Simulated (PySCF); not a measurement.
# Rh: 7 runs along one coordinate

System: Rh (Fm-3m, 1 atom in the cell).
Method: Kohn-Sham DFT of a periodic cell in Gaussian orbitals, PBE, DZVP-MOLOPT-SR/GTH-PBE, no spin polarisation (PySCF 2.14.0).

The 7 runs differ only in the geometry, by an even scaling of the cell at fixed fractional positions. The structure derives from an entry of the Crystallography Open Database.

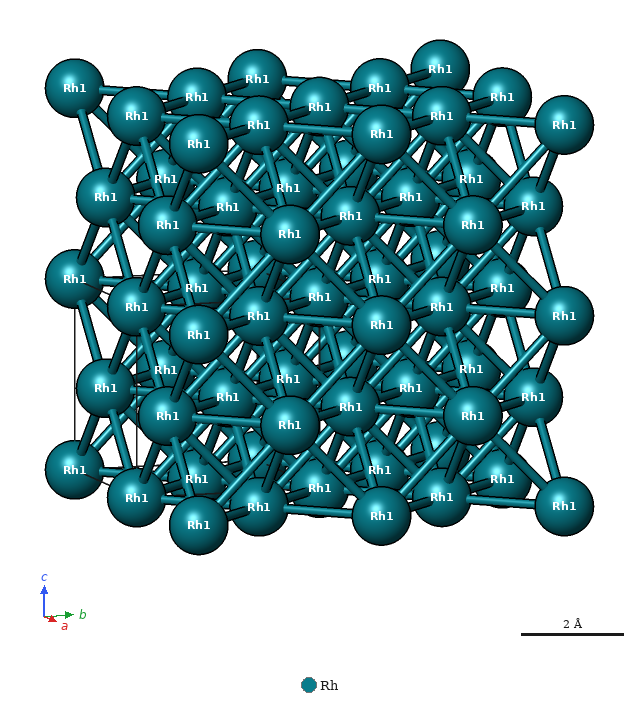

Figure 1. The structure of run 4 (ball-and-stick view of the cell 4 times as large as that of the calculation, set on its symmetry axes, repeated 2 × 2 × 2, seen slightly off an axis; atoms are numbered from 1 in the order of the input). An atom can appear more than once, as a periodic image.

### Input file of run 4
```python
import json
import numpy as np
from pyscf.pbc import gto, scf, dft, df

cell = gto.Cell()
cell.basis = 'DZVP-MOLOPT-SR-GTH-q17'
cell.pseudo = 'GTH-PBE-q17'
cell.fromfile('Rh.cif')
cell.ke_cutoff = 94  # hartree
cell.exp_to_discard = 0.02
cell.precision = 1e-08
cell.space_group_symmetry = True
cell.symmorphic = False
cell.max_memory = 5880  # MB
cell.verbose = 4
cell.build()

res = {}
kpts = cell.make_kpts([4, 4, 4], space_group_symmetry=True, time_reversal_symmetry=True)
cell.space_group_symmetry = False  # the mesh holds the operations; no search on the supercells of the integral code
mf = dft.KRKS(cell, kpts, xc='pbe')
mf = mf.multigrid_numint()
mf = mf.smearing(sigma=0.00183747, method='fermi')  # hartree
mf.conv_tol = 1e-07
mf.max_cycle = 60

mf.kernel()
res.update(converged=bool(mf.converged), e_tot=mf.e_tot, nelec=cell.nelectron, nao=cell.nao, mesh=list(map(int, cell.mesh)), a=cell.lattice_vectors().tolist(), coords=cell.atom_coords().tolist(),
           mo_energy=[np.real(x).tolist() for x in mf.mo_energy], mo_occ=[np.real(x).tolist() for x in mf.mo_occ])
res.update(e_free=mf.e_free, e_zero=mf.e_zero)
res.update(kpts=kpts.kpts_scaled_ibz.tolist(), weights=kpts.weights_ibz.tolist())
res['parts'] = {k: float(np.real(v)) for k, v in mf.scf_summary.items() if np.isscalar(v)}
json.dump(res, open('results.json', 'w'))
if not mf.converged:
    raise SystemExit('SCF not converged')

print('levels (eV)')
for i, kp in enumerate(res['kpts'][:40]):
    print('k %7.4f %7.4f %7.4f  ' % tuple(kp), ' '.join('%.3f' % (x * 27.211386) for x in res['mo_energy'][i][:14]))

mf = mf.to_khf()  # unfold to the whole mesh
kpts = mf.kpts
# Mulliken populations
dm, s = np.asarray(mf.make_rdm1()), np.asarray(mf.get_ovlp())
sites = cell.aoslice_by_atom()[:, 2:]
tot = np.einsum('kij,kji->i', dm, s).real / len(kpts)
res['mulliken'] = [cell.atom_charge(i) - tot[a0:a1].sum() for i, (a0, a1) in enumerate(sites)]
print('Mulliken charges', np.round(res['mulliken'], 5))

# density on a uniform mesh
grids = dft.gen_grid.UniformGrids(cell)
grids.mesh = [15, 15, 15]
grids.build()
ni = dft.numint.KNumInt()
rho = [ni.get_rho(cell, x, grids, kpts) for x in [dm]]
np.save('rho.npy', np.reshape(rho, (-1, *grids.mesh)))
res['done'] = True
json.dump(res, open('results.json', 'w'))
```

### File Rh.cif of run 4
```
data_Rh
_cell_length_a 2.68396521
_cell_length_b 2.68396521
_cell_length_c 2.68396521
_cell_angle_alpha 60.00000000
_cell_angle_beta 60.00000000
_cell_angle_gamma 60.00000000
_space_group_name_H-M_alt 'P1'
_space_group_name_Hall 'P 1'
_space_group_IT_number 1
loop_
_space_group_symop_operation_xyz
'x,y,z'
loop_
_atom_site_label
_atom_site_type_symbol
_atom_site_symmetry_multiplicity
_atom_site_Wyckoff_symbol
_atom_site_fract_x
_atom_site_fract_y
_atom_site_fract_z
_atom_site_occupancy
Rh1 Rh 1 a 0.0000000000 0.0000000000 0.0000000000 1
```

Command:
```bash
OMP_NUM_THREADS=4 python -u run.py > log
```

Lattice vectors (Å) and fractional positions of run 4:
```
   0.000000    1.897850    1.897850
   1.897850    0.000000    1.897850
   1.897850    1.897850    0.000000
Rh  0.000000  0.000000  0.000000
```

Run 3 has the same physical settings and fractional positions; its lattice vectors (Å) are:
```
   0.000000    1.885112    1.885112
   1.885112    0.000000    1.885112
   1.885112    1.885112    0.000000
```

### Results, with one run withheld

| run | volume per atom (Å³) | free energy per atom, from the lowest run given (meV) |
| --- | --- | --- |
| 1 | 12.851 | 66.46 |
| 2 | 13.125 | 32.71 |
| 3 | 13.398 | ? |
| 4 | 13.671 | 0.87 |
| 5 | 13.945 | 0.00 |
| 6 | 14.218 | 7.70 |
| 7 | 14.492 | 23.00 |

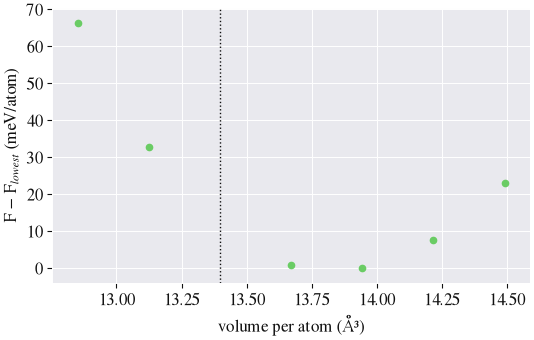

Figure 2. Free energy per atom of the runs given; the dotted line marks run 3.

Fit the runs given and predict run 3.

A cubic polynomial in V^(−2/3) (the Birch–Murnaghan form), fitted to the 6 runs given, misses them by at most 0.01 meV per atom. With x = V^(−2/3) − 0.17469 Å⁻², it reads F = 0.40183 + 1985.7 x + 8.6762e+05 x² + 2.7522e+06 x³ (meV per atom). At run 3 it gives 11.36 meV per atom, and the run itself gives 11.28. The fit has its minimum at 13.833 Å³ per atom, where V d²F/dV² gives 266 GPa: the bulk modulus at this level, since symmetry fixes the shape and the positions.

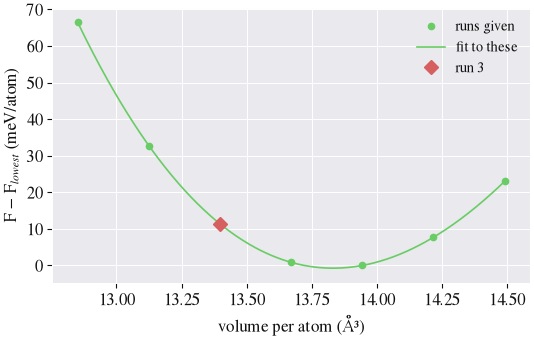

Figure 3. The fit and the withheld run.

### Output, shortened to warnings, some set-up lines, iterations and results (run 3)
```
k-points in IBZ                         weights
[...]
cycle= 1 E= -110.156475191069  delta_E= -0.0462  |g|= 1.89  |ddm|=   15
cycle= 2 E= -110.02418481173  delta_E= 0.132  |g|= 2.17  |ddm|= 17.9
cycle= 3 E= -110.38644665878  delta_E= -0.362  |g|= 0.024  |ddm|= 9.31
cycle= 4 E= -110.386465850147  delta_E= -1.92e-05  |g|= 0.0102  |ddm|= 0.159
cycle= 5 E= -110.386473388255  delta_E= -7.54e-06  |g|= 0.000557  |ddm|= 0.0482
cycle= 6 E= -110.386473409819  delta_E= -2.16e-08  |g|= 6.12e-07  |ddm|= 0.00267
    sigma = 0.00183747  Optimized mu = 0.880571929131  entropy = 0.000878820528257
nelec by numeric integration = 16.999999999999982
    Total E(T) = -110.386473409796  Free energy = -110.386475024602  E0 = -110.386474217199
Extra cycle  E= -110.386473409796  delta_E= 2.32e-11  |g|= 8.08e-08  |ddm|= 8.03e-06
converged SCF energy = -110.386473409796
levels (eV)
k  0.0000  0.0000  0.0000   -59.310 -23.940 -23.940 -23.940 15.565 20.586 20.586 20.586 22.784 22.784 46.389 53.210 53.210 53.210
k  0.5000  0.5000 -0.0000   -59.159 -24.682 -24.230 -24.230 17.180 17.582 24.396 24.871 24.871 27.293 36.647 39.599 39.599 48.736
k  0.5000  0.5000  0.5000   -59.199 -24.729 -24.049 -24.049 17.420 20.502 20.502 24.430 24.430 24.514 32.837 47.057 49.991 49.991
k  0.7500  0.5000  0.2500   -59.159 -24.459 -24.459 -24.238 18.530 19.825 19.825 22.558 24.874 34.091 34.091 35.973 37.330 59.764
k  0.7500  0.7500 -0.0000   -59.235 -24.324 -24.086 -24.086 17.950 18.904 21.797 22.287 22.287 23.544 46.340 46.340 49.769 50.164
k  0.7500  0.7500  0.2500   -59.179 -24.595 -24.257 -24.140 18.213 19.185 21.132 22.211 24.556 28.277 34.533 41.479 44.454 49.915
k  0.7500  0.7500  0.5000   -59.198 -24.507 -24.274 -24.050 19.208 19.732 20.162 21.827 22.674 27.000 38.952 39.052 51.440 51.920
k  0.7500  0.7500  0.7500   -59.253 -24.341 -23.995 -23.995 17.393 20.450 20.964 20.964 22.954 22.954 41.503 49.490 54.325 54.325
Mulliken charges [-0.]
```

Notes: Points of doubt noted for this run: coarse mesh. The k-point mesh is coarse for a cell of this size, so the results may not be converged.

Cost: 7 timed runs behind this needed 28 to 46 s of wall time each (median 39 s), on 4 threads of AMD EPYC 7R43 (Zen 3). The hosts were shared with other jobs, which can slow a run.
